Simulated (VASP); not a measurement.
# In2Si2O7: dielectric calculation (part 1 of 2)

The run: dielectric calculation of In2Si2O7 (C2/m, 11 atoms in the cell). Method and program: Kohn-Sham DFT of a periodic cell, PBE, VASP PAW PBE potentials, recommended, no spin polarisation (VASP 6.6.1).

The structure derives from an entry of the Crystallography Open Database. It belongs to a series of runs on one base structure; here: grid = ENCUT=340 k=2x2x3 EDIFF=1e-08 PREC=Accurate LREAL=False SIGMA=0.01.

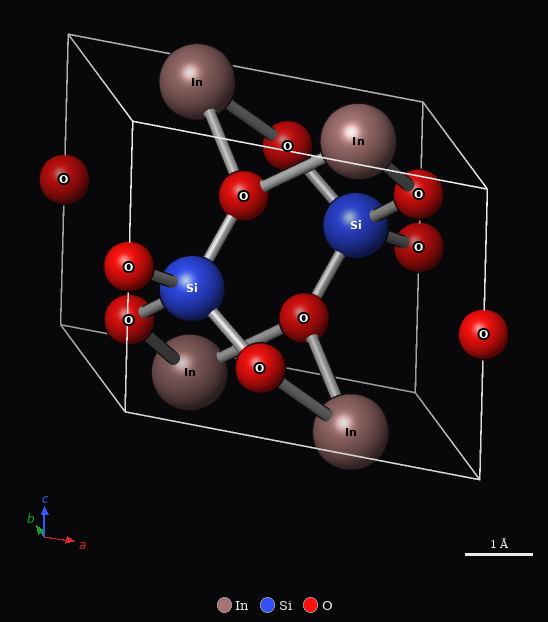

Fig. 1: The input geometry (ball-and-stick view of the cell of the calculation, seen slightly off an axis).

## Results in brief

| quantity | value |
| --- | --- |
| outcome | converged |
| space group (tolerance 0.01 Å) | C2/m (12) |
| electrons treated | 76 |
| Fermi energy of the self-consistent step | 4.078 eV |
| gap on the k-point mesh | 3.09 eV |
| ε∞ (xx, yy, zz) | 3.64, 3.44, 3.29 |
| hardware | 1 thread of Intel Xeon (Granite Rapids), 64 GiB of memory available, shared host |
| wall time | 2.8 min |
| peak memory | 0.22 GiB |

## Remarks

Settings chosen away from the usual ones: grid = ENCUT=340 k=2x2x3 EDIFF=1e-08 PREC=Accurate LREAL=False SIGMA=0.01. The settings depart from the standard set-up of this series, which can bear on the numbers.

## INCAR
```
SYSTEM = In2Si2O7
ALGO = Normal ; EDIFF = 1E-8
ENCUT = 340 ; GGA = PE
ISIF = 2 ; ISMEAR = 0
LASPH = .True. ; LCHARG = .False.
LEPSILON = .True. ; LREAL = .False.
LWAVE = .False. ; NELM = 100
PREC = Accurate ; SIGMA = 0.01
```

## KPOINTS
```
k-points
0
Gamma
  2 2 3
  0 0 0
```

## POSCAR
```
In2Si2O7
1.0
    3.3130000000     -4.3020000000      0.0000000000
    3.3130000000      4.3020000000      0.0000000000
   -1.0540412082      0.0000000000      4.5874661995
In Si O
2 2 7
Direct
    0.3077100000      0.6922900000      0.0000000000
    0.6922900000      0.3077100000      0.0000000000
    0.7797000000      0.7797000000      0.5899000000
    0.2203000000      0.2203000000      0.4101000000
    0.3912000000      0.0784000000      0.2183000000
    0.9216000000      0.6088000000      0.7817000000
    0.6088000000      0.9216000000      0.7817000000
    0.0784000000      0.3912000000      0.2183000000
    0.6098000000      0.6098000000      0.2823000000
    0.3902000000      0.3902000000      0.7177000000
    0.0000000000      0.0000000000      0.5000000000
```

Command:
```bash
cat potpaw_PBE.64/In_d/POTCAR potpaw_PBE.64/Si/POTCAR potpaw_PBE.64/O/POTCAR > POTCAR
mpirun -np 1 vasp_std > vasp.out
```

## OSZICAR
```
N       E                     dE             d eps       ncg     rms          rms(c)
DAV:   1     0.824547447822E+03    0.82455E+03   -0.29410E+04   540   0.153E+03
DAV:   2     0.311326619858E+02   -0.79341E+03   -0.76838E+03   645   0.454E+02
DAV:   3    -0.804535237662E+02   -0.11159E+03   -0.10947E+03   594   0.195E+02
DAV:   4    -0.863067645682E+02   -0.58532E+01   -0.58246E+01   728   0.481E+01
DAV:   5    -0.864866609650E+02   -0.17990E+00   -0.17962E+00   688   0.778E+00    0.254E+01
DAV:   6    -0.755966900078E+02    0.10890E+02   -0.40633E+01   896   0.681E+01    0.163E+01
DAV:   7    -0.757006540032E+02   -0.10396E+00   -0.37181E+00   680   0.991E+00    0.552E+00
DAV:   8    -0.756481012567E+02    0.52553E-01   -0.22618E-01   710   0.326E+00    0.296E+00
DAV:   9    -0.756415746921E+02    0.65266E-02   -0.61644E-02   808   0.247E+00    0.431E-01
DAV:  10    -0.756432125337E+02   -0.16378E-02   -0.96116E-03   737   0.767E-01    0.442E-01
[... 159 further cycles ...]
RMM:  11    -0.891396542569E+00   -0.38553E-05   -0.70360E-07  1013   0.174E-03    0.283E-02
RMM:  12    -0.891395649369E+00    0.89320E-06   -0.86252E-07  1011   0.899E-04    0.248E-02
RMM:  13    -0.891397623149E+00   -0.19738E-05   -0.63092E-07  1019   0.658E-04    0.204E-02
RMM:  14    -0.891398392178E+00   -0.76903E-06   -0.67359E-07  1056   0.440E-04    0.174E-02
RMM:  15    -0.891398549721E+00   -0.15754E-06   -0.35789E-07  1198   0.880E-04    0.914E-03
RMM:  16    -0.891398500603E+00    0.49118E-07    0.22866E-07  1094   0.541E-04    0.473E-03
RMM:  17    -0.891397814164E+00    0.68644E-06   -0.95840E-07  1056   0.337E-04    0.214E-03
RMM:  18    -0.891396966326E+00    0.84784E-06   -0.68126E-08  1064   0.264E-04    0.548E-04
RMM:  19    -0.891396815744E+00    0.15058E-06   -0.74802E-07   991   0.193E-04    0.843E-05
RMM:  20    -0.891396800614E+00    0.15130E-07   -0.82949E-07   909   0.172E-04    0.718E-06
```

## Parts of OUTCAR
```
SYSTEM = In2Si2O7
   EDIFF = 1E-8
   ENCUT = 340
   GGA = PE
   ISIF = 2
   ISMEAR = 0
   LASPH = .True.
   LEPSILON = .True.
   LREAL = .False.
   NELM = 100
   PREC = Accurate

 Found      6 irreducible k-points:

 Following reciprocal coordinates:
            Coordinates               Weight
  0.000000  0.000000  0.000000      1.000000
  0.500000  0.000000  0.000000      2.000000
  0.500000  0.500000  0.000000      1.000000
  0.000000  0.000000  0.333333      2.000000
  0.500000  0.000000  0.333333      4.000000
  0.500000  0.500000  0.333333      2.000000
   k-points           NKPTS =      6   k-points in BZ     NKDIM =      6   number of bands    NBANDS=     45
   number of dos      NEDOS =    301   number of ions     NIONS =     11
   total plane-waves  NPLWV =  36288
   dimension x,y,z NGX =    36 NGY =   36 NGZ =   28
   dimension x,y,z NGXF=    72 NGYF=   72 NGZF=   56
   ions per type =               2   2   7
   NGX,Y,Z   is equivalent  to a cutoff of  11.02, 11.02,  9.89 a.u.
   NGXF,Y,Z  is equivalent  to a cutoff of  22.04, 22.04, 19.78 a.u.
 SYSTEM =  In2Si2O7
   PREC   = accura    normal or accurate (medium, high low for compatibility)
   ISTART =      0    job   : 0-new  1-cont  2-samecut
   ICHARG =      2    charge: 1-file 2-atom 10-const
   ISPIN  =      1    spin polarized calculation?
   LNONCOLLINEAR =      F non collinear calculations
   LSORBIT =      F    spin-orbit coupling
   LASPH  =      T    aspherical Exc in radial PAW
   ENCUT  =  340.0 eV  24.99 Ry    5.00 a.u.   8.16  8.16  7.08*2*pi/ulx,y,z
   NELM   =    100;   NELMIN=  2; NELMDL= -5     # of ELM steps
   EDIFF  = 0.1E-07   stopping-criterion for ELM
   LREAL  =      F    real-space projection
   EDIFFG = 0.1E-06   stopping-criterion for IOM
   NSW    =      0    number of steps for IOM
   IBRION =     -1    ionic relax: 0-MD 1-quasi-New 2-CG
   NFREE  =      0    steps in history (QN), initial steepest desc. (CG)
   ISIF   =      2    stress and relaxation
   ISYM   =      2    0-nonsym 1-usesym 2-fastsym
   POTIM  = 0.5000    time-step for ionic-motion
   TEBEG  =    0.0;   TEEND  =   0.0 temperature during run
   PSTRESS=    0.0 pullay stress
   NELECT =      76.0000    total number of electrons
   NUPDOWN=      -1.0000    fix difference up-down
   EMIN   =  10.00;   EMAX   =-10.00  energy-range for DOS
   EFERMI =   0.00;   METHOD = LEGACY
   ISMEAR =     0;   SIGMA  =   0.01  broadening in eV -4-tet -1-fermi 0-gaus
   EFERMI_NEDOS =   21; number of points for ismear=-14 and -15
   IALGO  =     38    algorithm
   IMIX   =      4    mixing-type and parameters
     AMIX     =   0.40;   BMIX     =  1.00
     AMIX_MAG =   1.60;   BMIX_MAG =  1.00
  volume/ion in A,a.u.               =      11.89        80.22
  Fermi-wavevector in a.u.,A,eV,Ry     =   1.366201  2.581745 25.395328  1.866504
  Thomas-Fermi vector in A             =   2.492362
   LORBIT       =      0    0 simple, 1 ext, 2 COOP (PROOUT), +10 PAW based schemes
   GGA     = PE    functional components
   LHFCALC =     F    Hartree Fock is set to
   AEXX    =    0.0000 exact exchange contribution
   IVDW    =     0    specifies the selected vdW correction
   LEPSILON=     T    determine dielectric tensor
   LRPA    =     F    only Hartree local field effects (RPA)
 non-spin polarized calculation
 Gauss-broadening in eV      SIGMA  =   0.01
  energy-cutoff  :      340.00
  volume of cell :      130.77
 maximum number of plane-waves:      1868
 NGX is ok and might be reduce to    36
   NGX = 17   NGY = 17   NGZ = 15

--------------------------------------- Ionic step        1  -------------------------------------------

 number of electron      76.0000022 magnetization

 E-fermi :   4.0784     XC(G=0): -10.5142     alpha+bet :-12.8465

 val. band max:        4.0126636701   @ k =   0.0000   0.0000   0.0000
 cond. band min:       7.1065444762   @ k =   0.0000   0.0000   0.0000
 fundamental gap:      3.0938808061
 Fermi energy:         4.0784187513

 k-point     1 :       0.0000    0.0000    0.0000
  band No.  band energies     occupation
      1     -15.0968      2.00000
      2     -13.7835      2.00000
      3     -13.5550      2.00000
      4     -13.1855      2.00000
      5     -13.0627      2.00000
      6     -12.9991      2.00000
      7     -12.9559      2.00000
      8      -8.1969      2.00000
      9      -8.0532      2.00000
     10      -8.0515      2.00000
     11      -8.0382      2.00000
     12      -8.0024      2.00000
     13      -7.9898      2.00000
     14      -7.9492      2.00000
     15      -7.8980      2.00000
     16      -7.8762      2.00000
     17      -7.7158      2.00000
     18      -3.3120      2.00000
     19      -2.8805      2.00000
     20      -1.4256      2.00000
     21      -0.4497      2.00000
     22      -0.4069      2.00000
     23      -0.0003      2.00000
     24       0.5104      2.00000
     25       0.5183      2.00000
     26       1.1704      2.00000
     27       1.3053      2.00000
     28       1.3581      2.00000
     29       2.1539      2.00000
     30       2.1583      2.00000
     31       2.4850      2.00000
     32       2.7526      2.00000
     33       2.8020      2.00000
     34       3.0362      2.00000
     35       3.2367      2.00000
     36       3.5024      2.00000
     37       3.6260      2.00000
     38       4.0127      2.00000
     39       7.1065      0.00000
     40      10.5718      0.00000
     41      12.0254      0.00000
     42      12.5781      0.00000
     43      12.7158      0.00000
     44      14.4578      0.00000
     45      14.5136      0.00000

 k-point     2 :       0.5000    0.0000    0.0000
  band No.  band energies     occupation
      1     -14.7541      2.00000
      2     -14.4043      2.00000
      3     -13.3431      2.00000
      4     -13.1281      2.00000
      5     -13.0926      2.00000
      6     -13.0129      2.00000
      7     -12.9678      2.00000
      8      -8.2075      2.00000
      9      -8.1377      2.00000
     10      -8.1010      2.00000
     11      -8.0760      2.00000
     12      -8.0486      2.00000
     13      -7.9273      2.00000
     14      -7.8949      2.00000
     15      -7.8670      2.00000
     16      -7.7467      2.00000
     17      -7.6411      2.00000
     18      -3.8665      2.00000
     19      -2.0476      2.00000
     20      -1.3523      2.00000
     21      -0.5393      2.00000
     22      -0.1887      2.00000
     23      -0.1780      2.00000
     24       0.3478      2.00000
     25       0.3765      2.00000
     26       0.8288      2.00000
     27       1.2097      2.00000
     28       1.6190      2.00000
     29       2.0323      2.00000
     30       2.1592      2.00000
     31       2.4880      2.00000
     32       2.6828      2.00000
     33       2.7692      2.00000
     34       2.8147      2.00000
     35       3.4140      2.00000
     36       3.4734      2.00000
     37       3.6635      2.00000
     38       3.8786      2.00000
     39       9.2245      0.00000
     40       9.5239      0.00000
     41      11.8058      0.00000
     42      12.8134      0.00000
     43      12.9122      0.00000
     44      13.7590      0.00000
     45      13.9898      0.00000

 k-point     3 :       0.5000    0.5000    0.0000
  band No.  band energies     occupation
      1     -14.8443      2.00000
      2     -13.9166      2.00000
      3     -13.4752      2.00000
      4     -13.3938      2.00000
      5     -13.1995      2.00000
      6     -13.1133      2.00000
      7     -12.8578      2.00000
      8      -8.1952      2.00000
      9      -8.1276      2.00000
     10      -8.1245      2.00000
     11      -8.1078      2.00000
     12      -8.0671      2.00000
     13      -7.9442      2.00000
     14      -7.8891      2.00000
     15      -7.7814      2.00000
     16      -7.6506      2.00000
     17      -7.6376      2.00000
     18      -3.6579      2.00000
     19      -1.8771      2.00000
     20      -1.0450      2.00000
     21      -0.9392      2.00000
     22      -0.8770      2.00000
     23      -0.2470      2.00000
     24       0.3926      2.00000
     25       0.4835      2.00000
     26       0.7458      2.00000
     27       1.2518      2.00000
     28       1.5122      2.00000
     29       1.9633      2.00000
     30       2.1361      2.00000
     31       2.3478      2.00000
     32       2.9585      2.00000
     33       3.0908      2.00000
     34       3.1196      2.00000
     35       3.2068      2.00000
     36       3.5145      2.00000
     37       3.6684      2.00000
     38       3.9096      2.00000
     39       9.6494      0.00000
     40      10.1645      0.00000
     41      11.4081      0.00000
     42      12.2989      0.00000
     43      12.7951      0.00000
     44      13.4459      0.00000
     45      14.2215      0.00000
```
